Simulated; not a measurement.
# CHClGe (singlet): wave-function methods side by side at distance Ge2–Cl3 = 3.399 Å, cc-pVDZ

How much of the correlation energy of CHClGe (singlet) does each wave-function method recover here?

Computed with an electronic-structure code, Gaussian basis. Level: cc-pVDZ, core rule «outside noble gas», up to 20 orbitals frozen.

Plan: UHF; CCSD(T) on RHF; CCSD(T) on UHF; BCCD(T) on RHF; CISD; CCSDT(Q) on RHF; CASSCF and MRCISD+Q, 2 electrons in 2 orbitals; CASSCF and NEVPT2, 2 electrons in 2 orbitals; CASSCF and MRCISD+Q, 8 electrons in 8 orbitals; CASSCF and NEVPT2, 8 electrons in 8 orbitals.

32 further runs of the same task are left out: 30 that didn't finish, 2 set aside as unsound or not needed.

### Step 1. The system

The geometry derives from a PBE0/def2-TZVP stationary point (not a proven minimum). One bond is set to the value named and the two fragments are kept rigid. No spin-orbit coupling is included. The filled d shell of Ge may be among the frozen orbitals whatever the setting's name suggests; the logs give the count.

4 atoms, charge 0, spin multiplicity 1.

Atoms are counted from 1 here; the program's logs count them from 0.

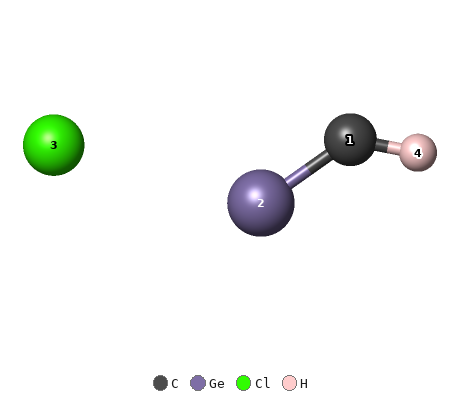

The structure; carbon dark grey, germanium purple, chlorine green, hydrogen pink; atoms are numbered from 1 in the order of the file.

Geometry (Å):

```xyz
4
CHClGe
C     0.0000   -0.7029    2.1907
Ge    0.0000    0.3480    0.8090
Cl    0.0000   -0.4597   -2.4926
H     0.0000   -0.5328    3.2645
```

In the tables R marks a restricted determinant and U an unrestricted one; 'pair' is the active space of 2 electrons in 2 orbitals; 'frontier' is the active space of 8 electrons in 8 orbitals; energies count from the table's Hartree-Fock row.

### Step 2. UHF

Contents of in.yaml:

```yaml
crystal:
  periodic: [false, false, false]
  atoms:
    - {symbol: C, position_ang: [0.000000, -0.702929, 2.190703]}
    - {symbol: Ge, position_ang: [0.000000, 0.347970, 0.809036]}
    - {symbol: Cl, position_ang: [0.000000, -0.459677, -2.492616]}
    - {symbol: H, position_ang: [0.000000, -0.532769, 3.264519]}
basis:
  gaussian: {orbitals: cc-pVDZ}
magnetization: {spin_polarized: true, initial_magnetization: 0}
hamiltonian: {xc: hf}
output: {orbitals: {seedname: orbitals}}
```

Run with:

```
dft run in.yaml --threads 1 --pin off --events-out ev --progress --plain --max-ram 2393MiB
```

The log of the run:

```text
Functional definition: HF
  name "HF"
  cite "Fock, Z. Phys. 61, 126 (1930) doi:10.1007/BF01340294"
  parent pbe
  exchange = exact_x
  correlation = 0
702 factors; integrals over basis functions are off by at most 7.0e-4 eV
mean field evaluation 1: about -70013.6612 eV, gradient 1.7e1 eV
mean field evaluation 2: about -70013.6653 eV, gradient 1.7e1 eV
mean field evaluation 4: about -70016.4569 eV, gradient 2.0e0 eV
mean field evaluation 8: about -70016.6024 eV, gradient 1.1e-1 eV
mean field evaluation 16: about -70016.7963 eV, gradient 1.3e0 eV
mean field evaluation 32: about -70018.8080 eV, gradient 1.4e-5 eV
mean field evaluation 64: about -70018.8078 eV, gradient 8.9e-2 eV
mean field evaluation 96: about -70018.6216 eV, gradient 2.9e-1 eV
mean field evaluation 128: about -70018.4678 eV, gradient 4.0e0 eV
mean field evaluation 160: about -70018.3851 eV, gradient 2.8e-1 eV
mean field evaluation 192: about -70018.3581 eV, gradient 3.4e-1 eV
mean field evaluation 224: about -70017.5960 eV, gradient 9.0e0 eV
mean field evaluation 256: about -70014.0618 eV, gradient 2.0e1 eV
mean field evaluation 288: about -70018.5991 eV, gradient 8.0e-1 eV
mean field evaluation 320: about -70014.5923 eV, gradient 2.8e0 eV
mean field evaluation 352: about -70016.8641 eV, gradient 4.8e0 eV
mean field evaluation 384: about -70016.6022 eV, gradient 1.2e-1 eV
mean field evaluation 416: about -70018.4150 eV, gradient 1.5e-1 eV
mean field -70018.80795310 eV, -2573.1437318239 hartree, gradient 5.4e-6 eV, S^2 1.572848; 11 other end points of the search recorded, 0 dependent functions left out
reference -70018.80795310 eV, -2573.1437318239 hartree; 28, 28 occupied and 36, 36 virtual orbitals, 702 factors
Total energy: -70018.80795310 eV, -2573.1437318239 hartree
```

Wall time 15 s (1 thread of Intel Xeon Platinum 8488C, shared host).

From the report: ⟨S²⟩ of the determinant 1.573 (pure singlet: 0.00). The determinant is far from a pure spin state, so its energy mixes those of several spin states (harmless only where they are near-degenerate, as at dissociation).

The unrestricted solution breaks the spin symmetry, so the restricted determinant is unstable here.

### Step 3. CCSD(T) on RHF

in.yaml, as its differences from that of step 2:

```diff
@@ -9,4 +9,3 @@
   gaussian: {orbitals: cc-pVDZ}
-magnetization: {spin_polarized: true, initial_magnetization: 0}
-hamiltonian: {xc: hf}
-output: {orbitals: {seedname: orbitals}}
+magnetization: {spin_polarized: false}
+correlation: {method: ccsd_t, electrons: outside_noble_gas}
```

Same command.

The log of the run, cut to the lines that bear on the results:

```text
Functional definition: HF
  name "HF"
  cite "Fock, Z. Phys. 61, 126 (1930) doi:10.1007/BF01340294"
  parent pbe
[...]
702 factors; integrals over basis functions are off by at most 7.0e-4 eV
[...]
mean field -70016.60293811 eV, -2573.0626990174 hartree, gradient 2.7e-6 eV, S^2 0.000000; 7 other end points of the search recorded, 0 dependent functions left out; unrestricted orbitals would lower it
[...]
determinant -70016.60293811 eV, -2573.0626990174 hartree, with singles and doubles -70027.25647839 eV, -2573.4542094017 hartree
determinant -70015.66755193 eV, -2573.0283242094 hartree, with singles and doubles -70024.84363105 eV, -2573.3655388972 hartree
[...]
unrestricted determinant -70018.80795310 eV, -2573.1437318239 hartree, S^2 1.5729
20 core orbitals not correlated: weight in the atoms' cores, before any rotation towards them, 0.998 or more for the frozen orbitals, at most 0.001 for the correlated occupied ones
reference -70016.60293811 eV, -2573.0626990174 hartree; 8, 8 occupied and 36, 36 virtual orbitals, 702 factors
second order -9.11899175 eV of doubles, -0.00000000 eV of singles
cycle   1  -10.66063539 eV  change   -7.1e-3 eV  update   1.8e-2
[...]
cycle  18  -10.68973274 eV  change    2.6e-6 eV  update   9.0e-6
perturbative correction -1.14931600 eV, -0.0422365838 hartree
WARN: the results are in doubt because among natural orbitals full CI differs from the method by +0.154 eV
Total energy: -70028.44198684 eV, -2573.4977760337 hartree
In doubt: among natural orbitals full CI differs from the method by +0.154 eV
```

Run time: 23 s. Hardware: 1 thread of Intel Xeon Platinum 8488C, shared host.

From the report: correlation -11.8390 eV; T1 0.103; largest double amplitude 0.36. Mind the lines of doubt at the end of the log.

### Step 4. CCSD(T) on UHF

in.yaml, as its differences from that of step 3:

```diff
@@ -9,3 +9,3 @@
   gaussian: {orbitals: cc-pVDZ}
-magnetization: {spin_polarized: false}
+magnetization: {spin_polarized: true, initial_magnetization: 0}
 correlation: {method: ccsd_t, electrons: outside_noble_gas}
```

Launched as before.

The log of the run, cut to the lines that bear on the results:

```text
Functional definition: HF
  name "HF"
  cite "Fock, Z. Phys. 61, 126 (1930) doi:10.1007/BF01340294"
  parent pbe
[...]
702 factors; integrals over basis functions are off by at most 7.0e-4 eV
[...]
mean field -70018.80795310 eV, -2573.1437318239 hartree, gradient 2.2e-6 eV, S^2 1.572849; 40 other end points of the search recorded, 0 dependent functions left out
determinant -70018.80795310 eV, -2573.1437318239 hartree, with singles and doubles -70027.73345457 eV, -2573.4717379530 hartree
determinant -70018.63885571 eV, -2573.1375176091 hartree, with singles and doubles -70027.55017089 eV, -2573.4650024019 hartree
determinant -70018.61985569 eV, -2573.1368193713 hartree, with singles and doubles -70027.53958551 eV, -2573.4646133963 hartree
determinant -70018.49673507 eV, -2573.1322947722 hartree, with singles and doubles -70027.52826325 eV, -2573.4641973111 hartree
[...]
determinant -70018.32993490 eV, -2573.1261649790 hartree, with singles and doubles -70027.33608510 eV, -2573.4571348942 hartree
determinant -70018.31282555 eV, -2573.1255362218 hartree, with singles and doubles -70027.60338522 eV, -2573.4669579925 hartree
determinant -70016.60293811 eV, -2573.0626990174 hartree, with singles and doubles -70027.29267758 eV, -2573.4555396974 hartree
20 core orbitals not correlated: weight in the atoms' cores, before any rotation towards them, 0.999 or more for the frozen orbitals, at most 0.002 for the correlated occupied ones
reference -70018.80795310 eV, -2573.1437318239 hartree; 8, 8 occupied and 36, 36 virtual orbitals, 702 factors
second order -7.25677879 eV of doubles, -0.00000000 eV of singles
cycle   1  -8.95741963 eV  change    7.1e-7 eV  update   6.0e-6
perturbative correction -0.30076768 eV, -0.0110530083 hartree
WARN: the results are in doubt because among natural orbitals full CI differs from the method by -0.150 eV
Total energy: -70028.06614041 eV, -2573.4839639321 hartree
In doubt: among natural orbitals full CI differs from the method by -0.150 eV
```

Run time: 1.9 min. Hardware: 1 thread of Intel Xeon Platinum 8488C, shared host.

From the report: ⟨S²⟩ of the determinant 1.573 (pure singlet: 0.00); correlation -9.2582 eV; T1 0.068; largest double amplitude 0.16. The determinant is far from a pure spin state, so its energy mixes those of several spin states (harmless only where they are near-degenerate, as at dissociation). The program marks this result as in doubt; its last lines say why.

### Step 5. BCCD(T) on RHF

in.yaml, as its differences from that of step 4:

```diff
@@ -9,3 +9,3 @@
   gaussian: {orbitals: cc-pVDZ}
-magnetization: {spin_polarized: true, initial_magnetization: 0}
-correlation: {method: ccsd_t, electrons: outside_noble_gas}
+magnetization: {spin_polarized: false}
+correlation: {method: bccd_t, electrons: outside_noble_gas}
```

Same command.

The log of the run, cut to the lines that bear on the results:

```text
Functional definition: HF
  name "HF"
  cite "Fock, Z. Phys. 61, 126 (1930) doi:10.1007/BF01340294"
  parent pbe
[...]
702 factors; integrals over basis functions are off by at most 7.0e-4 eV
[...]
mean field -70016.60293811 eV, -2573.0626990174 hartree, gradient 2.7e-6 eV, S^2 0.000000; 7 other end points of the search recorded, 0 dependent functions left out; unrestricted orbitals would lower it
[...]
determinant -70016.60293811 eV, -2573.0626990174 hartree, with singles and doubles -70027.25647839 eV, -2573.4542094017 hartree
determinant -70015.66755193 eV, -2573.0283242094 hartree, with singles and doubles -70024.84363105 eV, -2573.3655388972 hartree
[...]
unrestricted determinant -70018.80795310 eV, -2573.1437318239 hartree, S^2 1.5729
20 core orbitals not correlated: weight in the atoms' cores, before any rotation towards them, 0.998 or more for the frozen orbitals, at most 0.001 for the correlated occupied ones
reference -70016.60293811 eV, -2573.0626990174 hartree; 8, 8 occupied and 36, 36 virtual orbitals, 702 factors
second order -9.11899175 eV of doubles, -0.00000000 eV of singles
cycle   1  -10.19693194 eV  change    4.6e-1 eV  update   2.0e-1
[...]
cycle  21  -10.63449831 eV  change   -2.7e-6 eV  update   9.6e-6
perturbative correction -0.92571493 eV, -0.0340193963 hartree
Total energy: -70028.16315135 eV, -2573.4875290182 hartree
```

It took 22 s on 1 thread of Intel Xeon Platinum 8488C, shared host.

From the report: correlation -11.5602 eV; largest double amplitude 0.33.

### Step 6. CISD

in.yaml, as its differences from that of step 5:

```diff
@@ -9,3 +9,2 @@
   gaussian: {orbitals: cc-pVDZ}
-magnetization: {spin_polarized: false}
-correlation: {method: bccd_t, electrons: outside_noble_gas}
+correlation: {active_space: {ras: {orbitals: [8, 0, 36], electrons: 16, max_holes: 2, max_particles: 2}, fixed_orbitals: true}}
```

Same command.

The log of the run:

```text
Functional definition: HF
  name "HF"
  cite "Fock, Z. Phys. 61, 126 (1930) doi:10.1007/BF01340294"
  parent pbe
  exchange = exact_x
  correlation = 0
702 factors; integrals over basis functions are off by at most 7.0e-4 eV
mean field evaluation 1: about -70013.6612 eV, gradient 2.4e1 eV
mean field evaluation 2: about -70013.6653 eV, gradient 2.4e1 eV
mean field evaluation 4: about -70016.4569 eV, gradient 2.8e0 eV
mean field evaluation 8: about -70016.6024 eV, gradient 1.5e-1 eV
mean field evaluation 16: about -70013.3610 eV, gradient 2.6e1 eV
mean field evaluation 32: about -70015.6658 eV, gradient 4.5e-1 eV
mean field evaluation 64: about -70016.5654 eV, gradient 6.5e-1 eV
mean field evaluation 96: about -70015.4657 eV, gradient 1.8e1 eV
mean field -70016.60293811 eV, -2573.0626990174 hartree, gradient 2.7e-6 eV, S^2 0.000000; 7 other end points of the search recorded, 0 dependent functions left out
reference -70016.60293811 eV, -2573.0626990174 hartree; 28, 28 occupied and 36, 36 virtual orbitals, 702 factors
state -70025.48786974 eV, -2573.3892142324 hartree
Total energy: -70025.48786974 eV, -2573.3892142324 hartree
```

Run time: 5 s. Hardware: 1 thread of Intel Xeon Platinum 8488C, shared host.

From the report: 61,345 determinants.

(Part 1 of 2 ends here.)
